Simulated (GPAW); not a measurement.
# SrO: what the settings do to the optical spectrum, part 2 of 2

How far do the settings move the optical read-outs of SrO? The cell comes from an older database entry, whose edges can differ from later determinations, mostly by under a per cent.

GPAW 26.7.0; DFT, PBE, plane-wave PAW (GPAW data sets), scalar-relativistic, RPA, optical limit.

So far. Step 8 (Scissors of 1.6 eV): ε∞ goes from 3.58 to 3.19 and the main peak goes from 9.38 to 11.0 eV, at about the same cost with the bands' step included (this step alone took 6.4 s, against 6.4 s).

The database entry behind the starting cell differs from later determinations by our own check (about 0.5 % short), so it need not match the best structure at ambient conditions.

### Step 9. Scissors of 2 eV

Contents of df.py:

```python
from gpaw.response.df import DielectricFunction

df = DielectricFunction('full.gpw', frequencies={'type': 'nonlinear', 'domega0': 0.03, 'omega2': 8},
                        ecut=50,
                        eta=0.15,
                        nbands=35,
                        eshift=2.0,
                        txt='df.txt')
for direction in ['x']:
    df.get_dielectric_function(xc='RPA', direction=direction, filename=f'df_{direction}.csv')
```

On the command line:

```bash
> OMP_NUM_THREADS=1 python df.py
```

Numbers of over 12 decimals in the logs are rounded to 6 here.

The program printed:

```text
Using integrator: PointIntegrator
NonLinearFrequencyDescriptor(from 0.000 to 79.533 eV, 519 points)
Nonperiodic BCs:  [False False False]
Using integrator: PointIntegrator
NonLinearFrequencyDescriptor(from 0.000 to 79.533 eV, 519 points)
Nonperiodic BCs:  [False False False]

Calculating chi0 body with:
    Ground state adapter containing:
    Number of spins: 1
    Number of kpoints: 1728
    Number of irreducible kpoints: 72
    Number of completely occupied states: 8
    Number of partially occupied states: 8

    Linear response parametrization:
    q_c: [0.0, 0.0, 0.0]
[...]
Calculating chi0 optical extensions with:
    Ground state adapter containing:
    Number of spins: 1
    Number of kpoints: 1728
    Number of irreducible kpoints: 72
    Number of completely occupied states: 8
    Number of partially occupied states: 8

    Linear response parametrization:
    Number of frequency points: 519
    Planewave cutoff: 50.0
    Number of bands: 35
    Number of planewaves: 27
    Broadening (eta): 0.15
Integrating chi0 head and wings.

Symmetries of q_c:
    Direct symmetries (Uq -> q): 48
    Indirect symmetries (TUq -> q): 0
In total 48 allowed symmetries.

72 groups of equivalent kpoints. 95.833333% reduction.

Integral kind: spectral function wings
```

It took 6.3 s on 1 thread of Arm Neoverse V2, shared host; peak memory 0.22 GiB.

Numbers from this step:

```
electronic dielectric constant ε∞, mean over x, y and z (by symmetry where fewer were run) : 3.110
main peak of Im epsilon, first axis                                                        : 11.39 eV
```

The runs together. Table of Im ε by photon energy; read off at these points:

| photon energy (eV) | base run | scissors of 2 eV |
| --- | --- | --- |
| 0.00 | 0 | 0 |
| 0.50 | 0.00707 | 0.00302 |
| 1.00 | 0.0149 | 0.00618 |
| 1.50 | 0.0245 | 0.00963 |
| 2.00 | 0.0379 | 0.0136 |
| 2.50 | 0.0603 | 0.0184 |
| 3.00 | 0.114 | 0.0244 |
| 3.50 | 0.438 | 0.0327 |
| 4.00 | 1.14 | 0.0451 |
| 4.50 | 1.86 | 0.0666 |
| 5.00 | 1.80 | 0.120 |
| 5.50 | 1.94 | 0.445 |
| 6.00 | 2.59 | 1.15 |
| 6.50 | 2.65 | 1.86 |
| 7.00 | 2.94 | 1.81 |
| 7.50 | 3.50 | 1.95 |
| 7.61 | 3.63 | 2.09 |
| 8.00 | 3.54 | 2.59 |
| 8.50 | 2.87 | 2.66 |
| 9.00 | 3.36 | 2.96 |
| 9.35 | 4.87 | 3.29 |
| 9.50 | 4.65 | 3.52 |
| 10.00 | 3.50 | 3.55 |
| 10.50 | 2.95 | 2.88 |
| 11.00 | 2.27 | 3.37 |
| 11.40 | 1.89 | 4.88 |
| 11.50 | 1.69 | 4.66 |
| 12.00 | 1.22 | 3.51 |
| 12.50 | 0.809 | 2.97 |
| 13.00 | 0.745 | 2.27 |
| 13.43 | 1.60 | 1.84 |
| 13.50 | 1.58 | 1.69 |

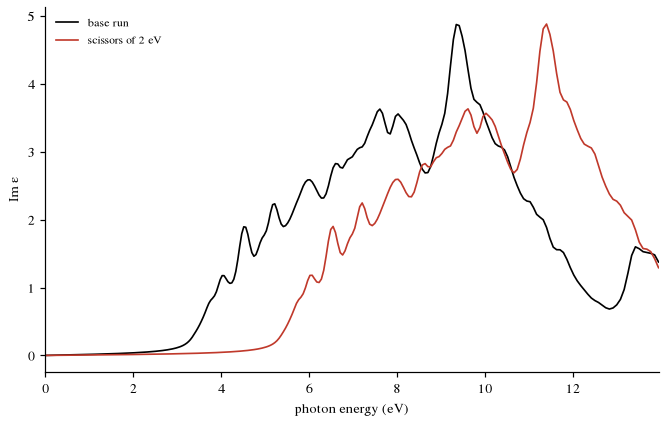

Im ε, plotted against photon energy.

ε∞ goes from 3.58 to 3.11 and the main peak goes from 9.38 to 11.4 eV, at about the same cost with the bands' step included (this step alone took 6.3 s, against 6.4 s).

### Step 10. Runs side by side

Times include the step that made the bands; memory is that of the last step alone.

Times are for 1 thread of Arm Neoverse V2, shared host. Results by setting:

| no. | run | electronic dielectric constant ε∞, mean over x, y and z (by symmetry where fewer were run) | main peak of Im epsilon, first axis (eV) | time | memory (GiB) |
| --- | --- | --- | --- | --- | --- |
| 1 | dielectric function, RPA | 3.581 | 9.378 | 51 s | 0.22 |
| 2 | scissors of 0.4 eV | 3.466 | 9.778 | 51 s | 0.22 |
| 3 | scissors of 0.8 eV | 3.364 | 10.18 | 51 s | 0.22 |
| 4 | scissors of 1.2 eV | 3.271 | 10.59 | 51 s | 0.22 |
| 5 | scissors of 1.6 eV | 3.188 | 10.98 | 51 s | 0.22 |
| 6 | scissors of 2 eV | 3.110 | 11.39 | 51 s | 0.22 |

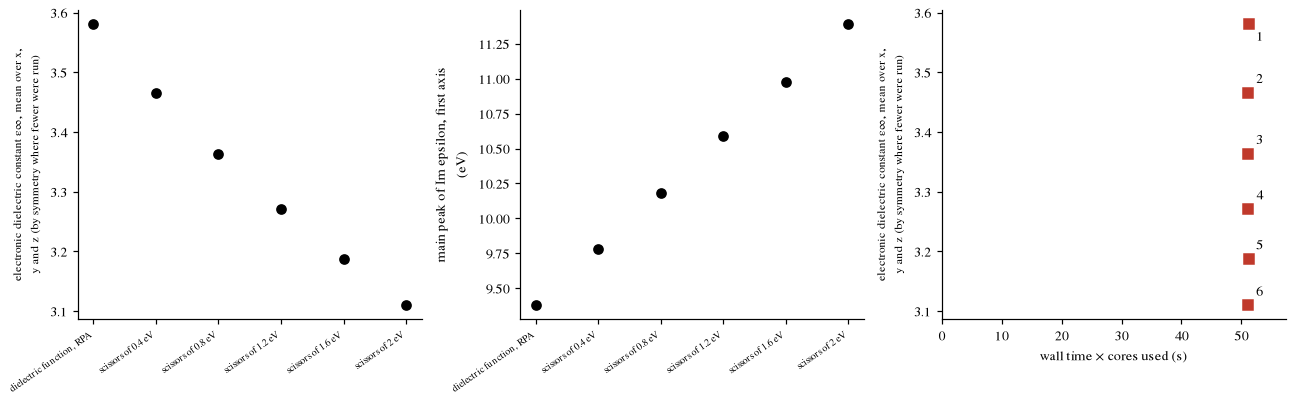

The series as plots; the last panel sets the first result against cost, with the runs numbered as in the table.

### Step 11. Summary of results

- electronic dielectric constant ε∞, mean over x, y and z (by symmetry where fewer were run) (RPA): 3.58
- main peak of Im epsilon, first axis: 9.38 eV

ε∞ moves most in “scissors of 2 eV” (-13 %), “scissors of 1.6 eV” (-11 %) and “scissors of 1.2 eV” (-9 %). On the mesh the gap is 3.36 eV and the least direct gap 3.42 eV, so on this mesh the band edges lie at different points. Across the runs of step 10 the electronic dielectric constant ε∞, mean over x, y and z (by symmetry where fewer were run) runs from 3.11 (scissors of 2 eV) to 3.58 (dielectric function, RPA). Excitons and phonon-assisted transitions are missing; PBE gaps are as a rule too small, which pulls the onset down and ε∞ up. The sum runs over mesh points, so small or evenly spaced maxima can still be ripples of the mesh. In this version of GPAW the matrix elements of the optical limit are incomplete, which can lower ε − 1 by up to a tenth where first-row anions or d states rule, and shift it by more in d metals.

[Machine, clock and banner lines and Python warnings are left out of the logs.]

[Logs are printed without paths, hosts, clocks, repeated set-up lines and the standing remarks that a program may print on its own settings, such as how far it seeks lower states.]

[Hosts, paths, dates, database ids (printed as entryN), source tags and the programs' standing remarks are cut or masked in the printed files.]
